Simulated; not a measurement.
**Geometry relaxation of Co₃O₄ (part 1 of 2)**

- system: Co₃O₄ (14 atoms in the cell)
- method: DFT PBE+U, scalar-relativistic, plane waves, PAW, Ueff = 3.3 eV on Co d, spin-polarised

The structure derives from an entry of the Crystallography Open Database. Figures and captions count atoms from 1; the log counts them from 0 in places.

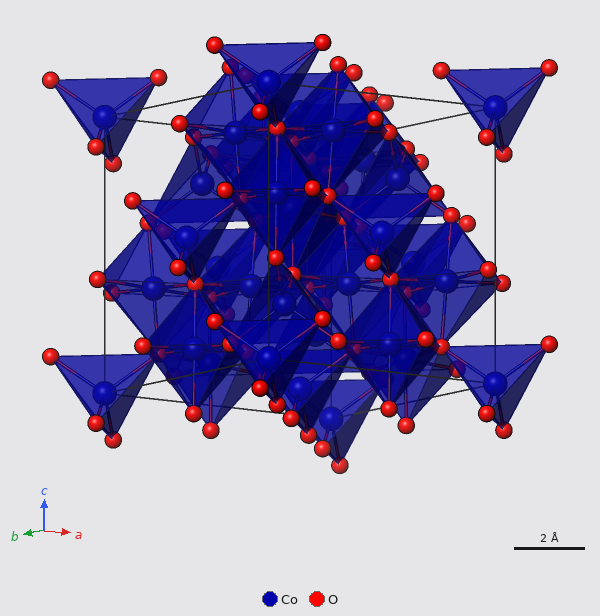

**Figure 1.** The starting structure (polyhedral view of the cell 4 times as large as that of the calculation, set on its symmetry axes, seen at an oblique angle; polyhedra are completed across the faces of the cell).

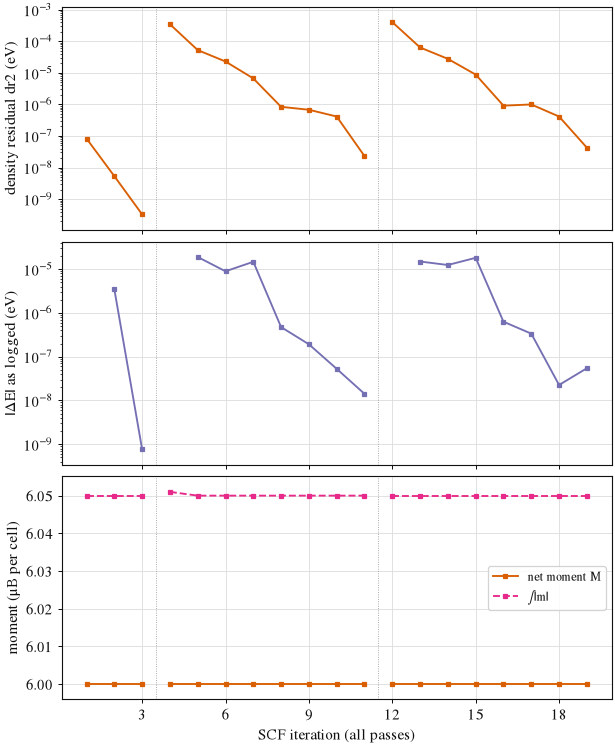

**Figure 2.** Convergence of the self-consistent field: density residual dr2, size of the energy change and magnetic moment against the SCF iteration. The dotted lines part the SCF passes of the relaxation: geometry steps, rejected trials and re-solves on a re-selected basis. The passes take 3, 8 and 8 iterations. The net moment stays at 6.0 μB per cell.

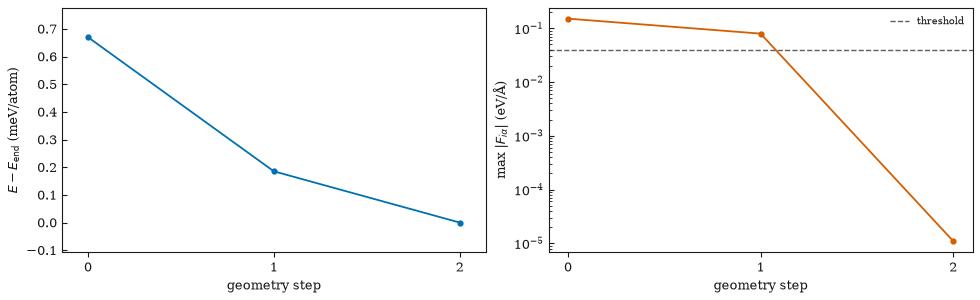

**Figure 3.** Progress of the relaxation, step by step (the first geometry is step 0 here and step 1 in the log). The energy falls by 0.7 meV per atom in 2 geometry steps. The largest force component goes from 0.15 to under 0.0001 eV/Å. The largest moves, 0.009 Å, are those of 8 atoms (O7, O8, O9, O10 and others). Co stays in place. The cell stays as it was. Distances before and after: Co5–O10 1.928 → 1.937 Å, Co1–O10 1.917 → 1.913 Å. The space group stays Fd-3m (No. 227). (Atoms are counted from 1 in the order of the input.)

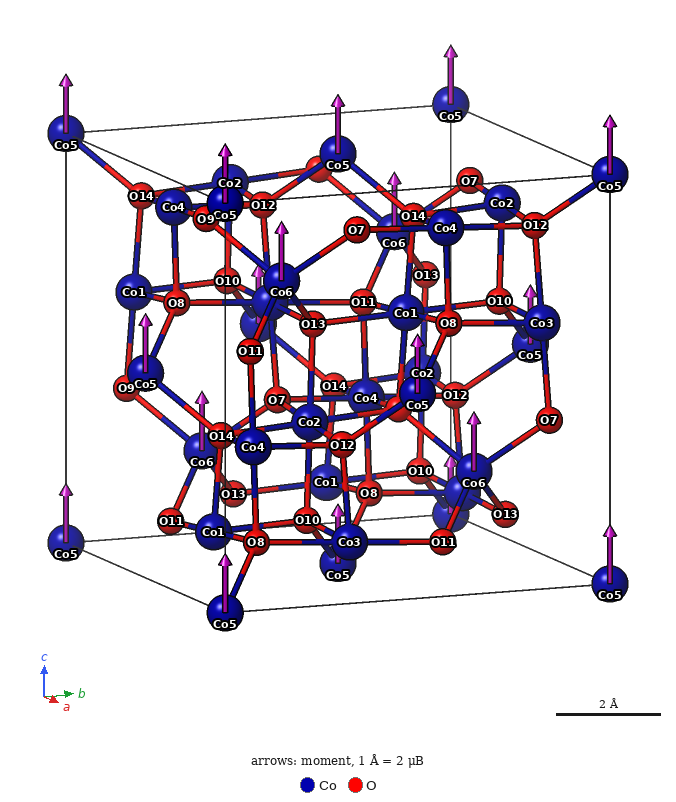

**Figure 4.** Magnetic moments of the sites as pink arrows (ball-and-stick view of the cell 4 times as large as that of the calculation, set on its symmetry axes, seen slightly off an axis; atoms are numbered from 1 in the order of the input); small moments hardly show. The run is collinear, so the axis drawn is arbitrary. Site moments: Co5, Co6 (2.38 μB); Co1, Co2, Co3, Co4 (0.07 μB). They are counted near the atoms and needn't add up to the moment of the cell.

The input that produced these results follows, with the program's output.

The input:
```yaml
crystal:
  lattice:
    - [0.0, 4.0325, 4.0325]
    - [4.0325, 0.0, 4.0325]
    - [4.0325, 4.0325, 0.0]
  atoms:
    - { symbol: Co, position: [0.625, 0.625, 0.625], spin: 0.08 }
    - { symbol: Co, position: [0.125, 0.625, 0.625], spin: 0.08 }
    - { symbol: Co, position: [0.625, 0.625, 0.125], spin: 0.08 }
    - { symbol: Co, position: [0.625, 0.125, 0.625], spin: 0.08 }
    - { symbol: Co, position: [0.0, 0.0, 0.0], spin: 2.61 }
    - { symbol: Co, position: [0.25, 0.25, 0.25], spin: 2.61 }
    - { symbol: O, position: [0.388, 0.388, 0.388] }
    - { symbol: O, position: [0.414, 0.862, 0.862] }
    - { symbol: O, position: [0.388, 0.388, 0.836] }
    - { symbol: O, position: [0.862, 0.414, 0.862] }
    - { symbol: O, position: [0.836, 0.388, 0.388] }
    - { symbol: O, position: [0.862, 0.862, 0.862] }
    - { symbol: O, position: [0.388, 0.836, 0.388] }
    - { symbol: O, position: [0.862, 0.862, 0.414] }
basis:
  ecutwfc: 420
  ecutrho_ratio: 4
kpoints:
  mp_grid: { grid: [4, 4, 4] }
hamiltonian:
  xc: pbe
  hubbard: { sites: [{ species: Co, l: d, u_eff: 3.3 }] }
scf:
  occupations: { method: gaussian, width: 0.05 }
  lower_state_search: "off"
output:
  forces: true
  stress: true
  eigenvalues: true
  populations: true
magnetization:
  spin_polarized: true
relax:
  f_tol: 0.04
  max_steps: 40
checkpoint:
  read: start.run
  write: ck
  compress: false
  write_wavefunctions: false
  write_every: 100000
```

Launch command:
```bash
dft run input.yaml --threads 4 --pin off --max-ram 10240MiB --backend cpu --events-out ev --progress --plain --runs-dir out
```

What the program printed:
```
Warning: output.stress: scf.convergence.dr2_threshold = 1e-7 eV (the SCF's general default) is looser than the 1.4e-9 eV advised for a printed stress (1e-10 eV for each atom of the cell: 14). What an SCF threshold leaves in a stress goes as its square root, and in the free energy as the threshold itself, and one threshold admits the most on a small cell: of the crystals measured, under no hybrid functional and no lock of the moments, on runs that ended without the residual-converged pass, on stresses that held no estimate of that error, the worst erred by over 100 MPa in a component at 1e-7 eV an atom and by under 5 at 1e-10. Every solve of this run answers to scf.convergence.dr2_threshold, and the tensor of one is reported: a single SCF on the reported geometry and on this run's grids (its basis.xc_grid and basis.ecutrho_ratio typed), with scf.convergence.dr2_threshold at 1.4e-9 eV or tighter, prints it and tightens no other solve. Else set scf.convergence.dr2_threshold to 1.4e-9 eV or tighter. The threshold is an SCF's pass mark: one that does not reach it within its budget of iterations ends unconverged, or closes short of it on a stop that the run arms, and scf.convergence.dr2_threshold's page says what that costs each kind of run
Warning: checkpoint.read: spin seed differs: saved 4e432188f66b…, current 3dc896533008…; the loaded state replaces the seed-built initial guess (but the starting_ns of a DFT+U solve that opens without the state's occupation matrices), so the run may converge into the producing seed's basin, or, where the symmetry group that follows from this deck's starting moments and starting_ns does not hold the saved magnetisation, lose that magnetisation at its first build. Where atoms have moved since the state was saved, this difference can also decide whether moments are moved with them. A self-consistent run of this deck without the state starts from its starting moments and, under a DFT+U term, its starting_ns
checkpoint.read: the saved state is not known to keep all of this run's symmetry; the run is made under 4 of its 48 symmetry operations, on 24 k-points of its mesh in the place of 8
Co: projections on atomic orbitals take those of the free atom [Ne] 3s2 3p6 3d7 4s2, of charge +0.00 (hamiltonian.pseudopotentials.projection_atoms); the dataset's partial waves leave at most 1.4e-6 of an orbital's norm unspanned inside its sphere
O: projections on atomic orbitals take those of the free atom [He] 2s2 2p4, of charge +0.00 (hamiltonian.pseudopotentials.projection_atoms); the dataset's partial waves leave at most 1.9e-8 of an orbital's norm unspanned inside its sphere
Engine: dft, aarch64-unknown-linux-gnu
Pseudopotentials: kind: paw
Pseudopotential: Co, paw, valence charge 17, recommended cutoff 420 eV (normal), Co.paw
Pseudopotential: O, paw, valence charge 6, recommended cutoff 420 eV (normal), O.paw
Functional definition: PBE
  parameter kappa = 0.804
  parameter beta = 0.06672455060314922
  exchange = pbe_x(kappa = kappa, mu = beta*pi^2/3)
  correlation = pbe_c(beta = beta)
Crystal: 14 atoms, lattice volume = 131.145 Å³
Basis set: ecut = 420 eV, 2637 PW (Γ), exchange–correlation on 80×80×80 points (8 copies of the dense FFT grid, shifted against one another)
Bands: 94, of which v1, the nominal top of the filled ones, is band 75 counted from 1 (74 counted from 0)
Symmetry: 4 space group operations
k-points: 24 of 64
Non-local potential: Co, projectors of the file, l = 0: 3, l = 1: 2, l = 2: 3, l = 3: 1
Non-local potential: O, projectors of the file, l = 0: 2, l = 1: 2, l = 2: 1
PAW form: soft (Blöchl's): semilocal exchange-correlation on the pseudo side does not see the compensation charge
PAW one-centre angular grid: Co, 590 points (default); XC on 64 Gauss nodes
PAW one-centre angular grid: O, 110 points (default); XC on 64 Gauss nodes
Initial density: read from a saved state, or passed on in memory by an earlier SCF of this step, an earlier step, the calling program or the single point that the run made first
Starting moments: Σ|m| = 5.54 μB on 6 of 14 sites; this step starts from the density that it was given
Initial wavefunctions: pseudopotential atomic-orbital guess
Functional: x = pbe(κ = 0.804, μ = 0.2195149727645171), c = pbe(β = 0.06672455060314922)
iter 1 solved again at ethr=1.34e-7 eV; its pass at ethr=3.10e-3 eV (dr2=2.01e-4 eV) is discarded
SCF iter   1: F=—  HF=-35282.189415 eV  |F-HF|=—  |Δ(HF+E_count)|=         —  Δρ=6.51e-6 (↑6.51e-6 ↓3.09e-6)  dr2=8.29e-8  dr2_m=6.01e-9  M=6.000 μB ∫|m|=6.050 μB  β_m=0.30  ethr=1.34e-7  ⟨swp⟩=3.3  Hψ=26950  notcnv=0
eigensolver tolerance schedule: the retry pair's looser diagonalisation over-reported the residual by 2420.02 of it (diagonalisation noise at 0.12 of the residual, at the tolerance the schedule requests for it); recorded, not acted on — ethr = c·dr2/N_el stays at c = 1.0e-1
preconditioner: auto → Resta (q_TF=auto, 2.790 Å⁻¹)  ε∞=9.3  [insulator: Δε(μ)=1.960 eV  Ē_g=11.345 eV  σ=0.050 eV  W_gap=1.00  n_scr=58 (ndim 8)  ℏωp=32.7 eV  f_vac=0.042  D(μ)=0.00/eV (n_scr^D=0)  ε∞_Penn≈9.3]
spin=Collinear: Resta preconditioning applied to the charge; magnetization (m = ρ↑ − ρ↓) channel mixes plain (no charge-response kernel on spin).
SCF iter   2: F=—  HF=-35282.189411 eV  |F-HF|=—  |Δ(HF+E_count)|=   3.49e-6  Δρ=3.34e-6 (↑1.40e-6 ↓3.34e-6)  dr2=5.34e-9  dr2_m=5.12e-9  M=6.000 μB ∫|m|=6.050 μB  β_m=0.30  ethr=5.53e-11  ⟨swp⟩=7.2  Hψ=18302  notcnv=0
SCF iter   3: F=-35282.189411 eV  HF=-35282.189411 eV  |F-HF|=2.56e-9  |Δ(HF+E_count)|=  7.71e-10  Δρ=1.93e-6 (↑1.93e-6 ↓1.91e-6)  dr2=3.28e-10  dr2_m=4.23e-9  M=6.000 μB ∫|m|=6.050 μB  ethr=3.56e-12  ⟨swp⟩=1.3  Hψ=10497  notcnv=0
SCF 1 converged in 3 iterations: F = -35282.189411 eV  dr2 = 3.28e-10
  greatest PAW one-centre occupation: 1.003 electrons in one spin orbital (limit 2), on the Co atom at site 5 (counted from 0), in its partial waves of l = 1
relax step   1: F+E_penalty+E_count = -35282.18941138 eV  Δ(F+E_penalty+E_count) = +0.000e0 eV  max|allowed force component| = 1.514e-1 eV/Å  Δτ_max = 0.0000 Å  (3 SCF iters, accepted)
Initial density: handed on by an earlier stage of this run
Initial wavefunctions: those handed on with the density
iter 1 solved again at ethr=2.27e-7 eV; its pass at ethr=3.10e-3 eV (dr2=3.41e-4 eV) is discarded
SCF iter   1: F=—  HF=-35282.196193 eV  |F-HF|=—  |Δ(HF+E_count)|=         —  Δρ=4.18e-4 (↑4.18e-4 ↓3.25e-4)  dr2=3.50e-4  dr2_m=1.70e-5  M=6.000 μB ∫|m|=6.051 μB  β_m=0.30  ethr=2.27e-7  ⟨swp⟩=2.0  Hψ=11982  notcnv=0  defer=432
preconditioner: auto → Resta (q_TF=auto, 2.790 Å⁻¹)  ε∞=9.3  [insulator: Δε(μ)=1.972 eV  Ē_g=11.344 eV  σ=0.050 eV  W_gap=1.00  n_scr=58 (ndim 8)  ℏωp=32.7 eV  f_vac=0.042  D(μ)=0.00/eV (n_scr^D=0)  ε∞_Penn≈9.3]
spin=Collinear: Resta preconditioning applied to the charge; magnetization (m = ρ↑ − ρ↓) channel mixes plain (no charge-response kernel on spin).
SCF iter   2: F=—  HF=-35282.196174 eV  |F-HF|=—  |Δ(HF+E_count)|=   1.89e-5  Δρ=2.46e-4 (↑1.85e-4 ↓2.46e-4)  dr2=5.29e-5  dr2_m=1.05e-5  M=6.000 μB ∫|m|=6.050 μB  β_m=0.34  ethr=2.27e-7  ⟨swp⟩=2.1  Hψ=5125  notcnv=0  defer=432
SCF iter   3: F=—  HF=-35282.196183 eV  |F-HF|=—  |Δ(HF+E_count)|=   8.91e-6  Δρ=1.62e-4 (↑1.39e-4 ↓1.62e-4)  dr2=2.30e-5  dr2_m=6.34e-6  M=6.000 μB ∫|m|=6.050 μB  β_m=0.52  ethr=3.52e-8  ⟨swp⟩=2.1  Hψ=5150  notcnv=0  defer=432
SCF iter   4: F=—  HF=-35282.196197 eV  |F-HF|=—  |Δ(HF+E_count)|=   1.47e-5  Δρ=7.15e-5 (↑3.20e-5 ↓7.15e-5)  dr2=6.69e-6  dr2_m=1.13e-6  M=6.000 μB ∫|m|=6.050 μB  β_m=0.63  ethr=1.53e-8  ⟨swp⟩=2.1  Hψ=6058  notcnv=0  defer=432
SCF iter   5: F=—  HF=-35282.196198 eV  |F-HF|=—  |Δ(HF+E_count)|=   4.74e-7  Δρ=2.13e-5 (↑2.13e-5 ↓1.85e-5)  dr2=8.40e-7  dr2_m=2.56e-7  M=6.000 μB ∫|m|=6.050 μB  β_m=0.74  ethr=4.46e-9  ⟨swp⟩=2.5  Hψ=6950  notcnv=0  defer=432
SCF iter   6: F=—  HF=-35282.196198 eV  |F-HF|=—  |Δ(HF+E_count)|=   1.92e-7  Δρ=2.05e-5 (↑2.05e-5 ↓1.60e-5)  dr2=6.79e-7  dr2_m=1.10e-7  M=6.000 μB ∫|m|=6.050 μB  β_m=0.76  ethr=5.60e-10  ⟨swp⟩=2.0  Hψ=7495  notcnv=0  defer=432
SCF iter   7: F=—  HF=-35282.196198 eV  |F-HF|=—  |Δ(HF+E_count)|=   5.28e-8  Δρ=1.58e-5 (↑1.58e-5 ↓7.45e-6)  dr2=4.14e-7  dr2_m=4.89e-8  M=6.000 μB ∫|m|=6.050 μB  β_m=0.88  ethr=4.53e-10  ⟨swp⟩=2.1  Hψ=5220  notcnv=0  defer=432
SCF iter   8: F=-35282.196198 eV  HF=-35282.196198 eV  |F-HF|=1.11e-8  |Δ(HF+E_count)|=   1.42e-8  Δρ=4.37e-6 (↑1.95e-6 ↓4.37e-6)  dr2=2.31e-8  dr2_m=5.84e-9  M=6.000 μB ∫|m|=6.050 μB  ethr=6.67e-11  ⟨swp⟩=7.7  Hψ=18175  notcnv=0
SCF 2 converged in 8 iterations: F = -35282.196198 eV  dr2 = 2.31e-8
relax step   2: F+E_penalty+E_count = -35282.19619812 eV  Δ(F+E_penalty+E_count) = -6.787e-3 eV  max|allowed force component| = 7.962e-2 eV/Å  Δτ_max = 0.0042 Å  (8 SCF iters, accepted)
```

The PBE+U relaxation behind this (14 atoms in its input) took 42 s of wall time on 4 threads of Arm Neoverse V1, with a peak memory of 0.99 GiB. The host was shared, so the time is rough. The program was a development build.
